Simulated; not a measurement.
## Single-point calculation, with input and output: LaAu₂

System: LaAu₂ (Imma, 6 atoms in the cell).
Method: DFT r2SCAN, scalar-relativistic, plane waves, PAW, no spin polarisation.

The structure derives from a Materials Project entry. Figures and captions count atoms from 1; the log counts them from 0 in places.

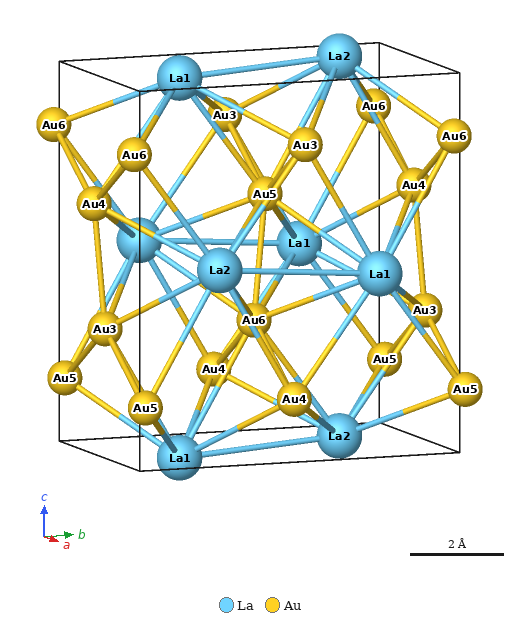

The structure (ball-and-stick view of the cell 2 times as large as that of the calculation, set on its symmetry axes, seen slightly off an axis; atoms are numbered from 1 in the order of the input). An atom can appear more than once, as a periodic image.

## Input file
```yaml
crystal:
  lattice:
    - [-4.72999593, 0.0, 0.0]
    - [-2.364997965, -3.70563546, 4.138671005]
    - [-2.364997965, 3.70563546, 4.138671005]
  atoms:
    - { symbol: La, position: [0.51645292, 0.73354708, 0.23354708] }
    - { symbol: La, position: [0.48354708, 0.26645292, 0.76645292] }
    - { symbol: Au, position: [0.16560625, 0.31720929, 0.35157821] }
    - { symbol: Au, position: [0.83439375, 0.68279071, 0.64842179] }
    - { symbol: Au, position: [0.83439375, 0.14842179, 0.18279071] }
    - { symbol: Au, position: [0.16560625, 0.85157821, 0.81720929] }
basis:
  ecutwfc: 500
  fft_grid_basis: typed
kpoints:
  mp_grid: { grid: [8, 8, 8] }
hamiltonian:
  xc: r2scan
  pseudopotentials: { kind: paw }
scf:
  occupations: { method: gaussian, width: 0.05 }
output:
  forces: true
  stress: true
  eigenvalues: true
  bader: true
  write_density: true
  volumetric_format: npy
```

Run as:
```bash
dft run input.yaml --threads 2 --pin off --max-ram 4096MiB --backend cpu --events-out ev --progress --plain --runs-dir out
```

## Output
```
Engine: dft, aarch64-unknown-linux-gnu
Pseudopotentials: kind: paw
Pseudopotential: La, paw, valence charge 11, recommended cutoff 500 eV (meta_gga), La.paw
Pseudopotential: Au, paw, valence charge 19, recommended cutoff 500 eV (meta_gga), Au.paw
Functional definition: r2SCAN
  parameter k0 = 0.174
  parameter k1 = 0.065
  parameter a1 = 4.9479
  exchange = r2scan_x(k0 = k0, k1 = k1, a1 = a1)
  correlation = r2scan_c
Crystal: 6 atoms, lattice volume = 145.082 Å³
Basis set: ecut = 500 eV, 3635 PW (Γ), exchange–correlation on 144×180×180 points (64 copies of the dense FFT grid, shifted against one another)
Bands: 59, of which v1, the nominal top of the filled ones, is band 49 counted from 1 (48 counted from 0)
Symmetry: 8 space group operations
Space group: Imma (ITA 74), of the structure as read, at distance tolerance 5.3e-5 Å
k-points: 95 of 512
Non-local potential: La, projectors of the file, l = 0: 3, l = 1: 2, l = 2: 2, l = 3: 3
Non-local potential: Au, projectors of the file, l = 0: 3, l = 1: 2, l = 2: 2, l = 3: 1
PAW form: soft (Blöchl's): semilocal exchange-correlation on the pseudo side does not see the compensation charge
PAW frozen core: La, regenerated for the run's functional (the file was generated under x = pbe(κ = 0.804, μ = 0.2195149727645171), c = pbe(β = 0.06672455060314922))
PAW frozen core: Au, regenerated for the run's functional (the file was generated under x = pbe(κ = 0.804, μ = 0.2195149727645171), c = pbe(β = 0.06672455060314922))
PAW one-centre angular grid: La, 974 points (default); XC on 160 Gauss nodes
PAW one-centre angular grid: Au, 590 points (default); XC on 160 Gauss nodes
Initial density: superposition of atomic densities (neutral atoms: chi_scale 0, normalization atom), corrected by the library's trained network
Initial wavefunctions: pseudopotential atomic-orbital guess
Functional: x = r2scan, c = r2scan; τ floored in thin density (d = 2e-4 eV/Å³)
SCF iter   1: F=—  HF=-65188.685726 eV  |F-HF|=—  |Δ(HF+E_count)|=         —  Δρ=1.38e-2  dr2=5.41e-1  dr2_τ=7.14e-2  ethr=1.77e-3  ⟨swp⟩=6.5  Hψ=20330  notcnv=0  defer=31
preconditioner: auto → Kerker (q_TF=auto, 2.556 Å⁻¹)  [metal: Δε(μ)=0.004 eV  Ē_g=8.865 eV  σ=0.050 eV  W_gap=0.04  n_scr=40 (ndim 8)  ℏωp=24.3 eV  f_vac=0.000  D(μ)=4.50/eV (n_scr^D=36)]
SCF iter   2: F=—  HF=-65188.702273 eV  |F-HF|=—  |Δ(HF+E_count)|=   1.65e-2  Δρ=5.57e-3  dr2=1.14e-1  dr2_τ=7.75e-3  ethr=5.52e-4  ⟨swp⟩=3.9  Hψ=9797  notcnv=0  defer=415
SCF iter   3: F=—  HF=-65188.683461 eV  |F-HF|=—  |Δ(HF+E_count)|=   1.88e-2  Δρ=2.04e-3  dr2=1.16e-2  dr2_τ=5.47e-4  ethr=1.16e-4  ⟨swp⟩=3.9  Hψ=8390  notcnv=0  defer=415
SCF iter   4: F=—  HF=-65188.683270 eV  |F-HF|=—  |Δ(HF+E_count)|=   1.90e-4  Δρ=6.74e-4  dr2=9.09e-4  dr2_τ=2.74e-5  ethr=1.18e-5  ⟨swp⟩=3.1  Hψ=9289  notcnv=0  defer=416
SCF iter   5: F=—  HF=-65188.683350 eV  |F-HF|=—  |Δ(HF+E_count)|=   7.96e-5  Δρ=1.98e-4  dr2=8.24e-5  dr2_τ=6.46e-6  ethr=9.27e-7  ⟨swp⟩=2.0  Hψ=9318  notcnv=0  defer=414
SCF iter   6: F=—  HF=-65188.683350 eV  |F-HF|=—  |Δ(HF+E_count)|=   6.61e-7  Δρ=4.21e-5  dr2=4.26e-6  dr2_τ=2.46e-7  ethr=8.41e-8  ⟨swp⟩=2.1  Hψ=9434  notcnv=0  defer=414
SCF iter   7: F=—  HF=-65188.683351 eV  |F-HF|=—  |Δ(HF+E_count)|=   4.98e-7  Δρ=1.49e-5  dr2=4.69e-7  dr2_τ=2.17e-8  ethr=4.35e-9  ⟨swp⟩=2.0  Hψ=8499  notcnv=0  defer=414
SCF iter   8: F=-65188.683351 eV  HF=-65188.683351 eV  |F-HF|=8.46e-9  |Δ(HF+E_count)|=   1.65e-7  Δρ=3.63e-6  dr2=4.12e-8  dr2_τ=3.89e-9  ethr=1.02e-10  ⟨swp⟩=14.1  Hψ=30686  notcnv=0
SCF 1 converged in 8 iterations: F = -65188.683351 eV  dr2 = 4.12e-8
  greatest PAW one-centre occupation: 1.003 electrons in one spin orbital (limit 2), on the Au atom at site 5 (counted from 0), in its partial waves of l = 0
```

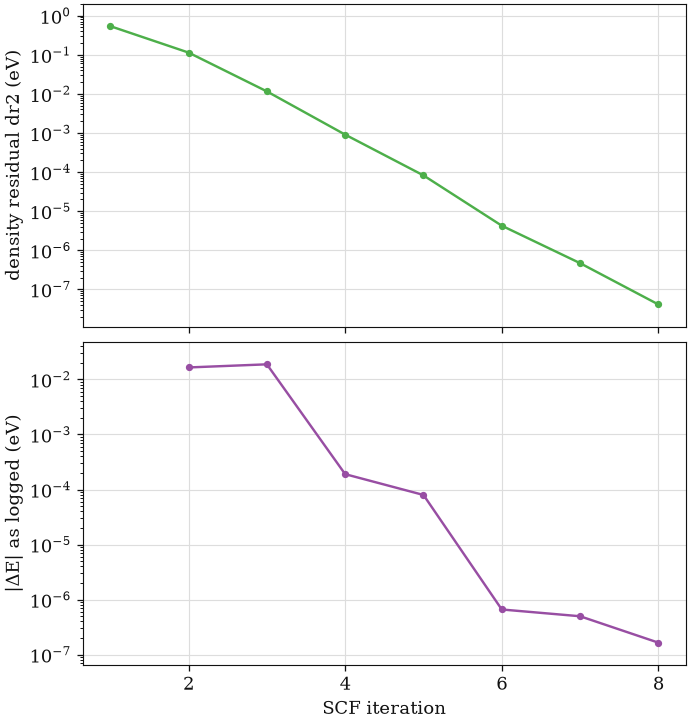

Convergence of the self-consistent field: density residual dr2 and size of the energy change against the SCF iteration. The residual falls at every step.

```
SCF converged after 8 iterations
Free energy (F): -65188.683351 eV
Harris-Foulkes:  -65188.683351 eV  (|F-HF|=8.46e-9)
Internal energy: -65188.677544 eV  (E = F + TS)
E sigma→0 (E₀):  -65188.680447 eV
Entropy (-TS):   -0.005808 eV (-0.968 meV/atom)
Fermi energy:    15.441084 eV
--- Per-component energies (eV) ---
  E_band       = -1331.664952
  E_kinetic    = 2805.079306
  E_local      = -10365.635403  (includes V_loc(G=0)·N_el)
  E_nonlocal   = 481.094367
  E_hartree    = 4411.985942
  E_xc         = -1140.046696
  E_vxc        = -1555.252053  (∫ρ·V_xc dr)
  E_paw        = -49796.121394  (= ΣΔE_a)
  E_vpaw       = -1623.335980  (= ΣTr[D̂ρ^β])
  E_aug_tail   = 0.003180  (compensation charges beyond the density's cutoff)
  E_vtau       = 102.423747  (kinetic-family band-sum trace: ∫τ·v_τ [+ j·A + Jᵃ·Aᵃ] dr)
  E_ewald      = -11584.468576
  E_core_change = -0.568270  (= ΣΔE_core)
  E_smearing   = -0.005808  (= −TS)
  E_closure    = -0.000000  (closes the sum)
  Σ components = -65188.683351   (vs F -65188.683351, Δ=0.00e0)
--- Forces (eV/Å), atoms counted from 1 ---
  atom   1  La     0.00000000     0.00000000     0.00942432
  atom   2  La     0.00000000     0.00000000    -0.00942432
  atom   3  Au     0.00000000     0.00377071     0.01694852
  atom   4  Au     0.00000000    -0.00377071    -0.01694852
  atom   5  Au     0.00000000     0.00377071    -0.01694852
  atom   6  Au     0.00000000    -0.00377071     0.01694852
  max |Σ_I F_I| component: 1.52e-18 eV/Å
--- Stress (GPa, compression-positive) ---
        0.124282       0.000000       0.000000
        0.000000      -0.044797       0.000000
        0.000000       0.000000       0.075296
  P = ⅓ Tr σ = 0.0516 GPa (0.516 kbar)
--- Band table (eV; the first three rows and the last of 95) ---
  k-point 0: bands = ["-92.5872", "-92.5826", "-92.5777", "-92.5732", "-43.5064", "-43.4971", "-43.4925", "-43.4507", "-43.4180", "-43.4091", "-43.4019", "-43.3821", "-43.3790", "-43.3499", "-43.3410", "-43.3394", "-18.8554", "-18.7715", "-2.5833", "-2.1105", "-2.0963", "-2.0955", "-2.0369", "-1.7828", "7.6272", "9.0169", "9.3190", "9.5549", "9.5569", "9.9445", "9.9989", "10.3325", "10.3758", "10.3946", "10.4145", "10.6744", "10.7729", "10.8545", "10.9884", "11.4577", "11.4790", "11.4902", "11.8114", "11.9147", "12.0719", "12.8389", "13.7608", "14.5970", "15.3060", "15.3835", "15.3875", "16.0920", "16.3016", "16.8977", "17.2591", "17.3482", "17.3561", "17.3561", "17.4247"]
  k-point 1: bands = ["-92.5871", "-92.5829", "-92.5774", "-92.5733", "-43.5061", "-43.4975", "-43.4913", "-43.4533", "-43.4174", "-43.4097", "-43.4007", "-43.3834", "-43.3764", "-43.3494", "-43.3420", "-43.3398", "-18.8521", "-18.7746", "-2.5581", "-2.1192", "-2.0935", "-2.0928", "-2.0381", "-1.8185", "7.7346", "8.9359", "9.4233", "9.5597", "9.6089", "9.9590", "9.9914", "10.2232", "10.2563", "10.3641", "10.3954", "10.7529", "10.8487", "10.8651", "10.9951", "11.4429", "11.4680", "11.5392", "11.7577", "11.8588", "11.9928", "12.7497", "13.6624", "14.7461", "15.3150", "15.4864", "15.5829", "16.1798", "16.3226", "16.9818", "17.2495", "17.3198", "17.3561", "17.3634", "17.4277"]
  k-point 2: bands = ["-92.5867", "-92.5836", "-92.5766", "-92.5737", "-43.5051", "-43.4986", "-43.4880", "-43.4597", "-43.4164", "-43.4108", "-43.3980", "-43.3853", "-43.3708", "-43.3483", "-43.3452", "-43.3409", "-18.8427", "-18.7833", "-2.4848", "-2.1344", "-2.0932", "-2.0861", "-2.0415", "-1.9155", "8.0214", "8.8294", "9.5765", "9.5774", "9.7557", "9.9463", "9.9680", "10.0433", "10.0805", "10.3111", "10.3315", "10.8513", "10.9199", "10.9981", "11.0120", "11.3503", "11.4788", "11.6087", "11.6656", "11.7189", "11.8071", "12.3899", "13.6889", "15.1164", "15.1335", "15.7307", "15.9899", "16.3964", "16.5409", "17.1400", "17.1968", "17.2406", "17.3591", "17.3861", "17.4332"]
  k-point 94: bands = ["-92.5824", "-92.5824", "-92.5779", "-92.5779", "-43.5035", "-43.5035", "-43.4593", "-43.4593", "-43.4065", "-43.4065", "-43.3955", "-43.3955", "-43.3858", "-43.3858", "-43.3333", "-43.3333", "-18.8088", "-18.8088", "-2.2214", "-2.2214", "-2.1805", "-2.1805", "-2.0709", "-2.0709", "9.1602", "9.1602", "9.3153", "9.3153", "9.5959", "9.5959", "10.0166", "10.0166", "10.2166", "10.2166", "10.7431", "10.7431", "11.0458", "11.0458", "11.3612", "11.3612", "11.6533", "11.6533", "11.9822", "11.9822", "12.3264", "12.3264", "12.8978", "12.8978", "15.2491", "15.2491", "16.8019", "16.8019", "16.9750", "16.9750", "17.2191", "17.2191", "17.4025", "17.4025", "17.4841"]
--- Bader charges: 6 sites ---
  site symbol  charge [e]  shift [e]
     0     La      1.6634     0.0000
     1     La      1.6634     0.0000
     2     Au     -0.8317     0.0000
     3     Au     -0.8317     0.0000
     4     Au     -0.8316     0.0000
     5     Au     -0.8317     0.0000
  estimated error of the sums over rays = 3.4e-4 e
```

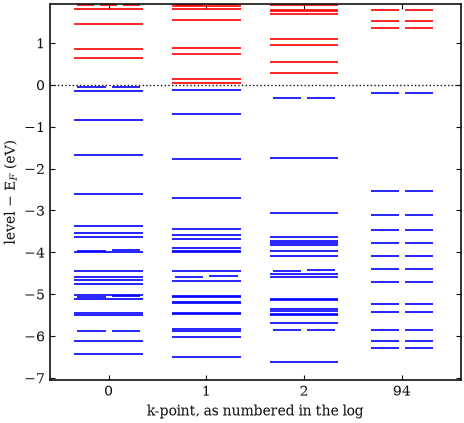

Kohn–Sham levels near the Fermi level (dotted) at the few k-points that the log prints; levels within 0.02 eV of each other stand side by side. The system is metallic on the full mesh.

## Summary

```json
{"quantity": "outcome", "value": "converged"}
{"quantity": "space group (tolerance 0.01 Å)", "value": "Imma (74)"}
{"quantity": "electrons treated", "value": "98"}
{"quantity": "free energy", "value": "−65188.6834 eV"}
{"quantity": "Fermi energy", "value": "15.441 eV"}
{"quantity": "gap on the k-point mesh", "value": "none (metallic)"}
{"quantity": "pressure", "value": "0.05 GPa"}
{"quantity": "largest force (length of the vector)", "value": "0.017 eV/Å"}
{"quantity": "hardware", "value": "2 threads of Arm Neoverse N1, 98 GiB of memory available, shared host"}
{"quantity": "wall time", "value": "2.2 min (CPU time 4.4 min)"}
{"quantity": "peak memory", "value": "1.1 GiB"}
```

Spin–orbit coupling is left out, which matters for Au.
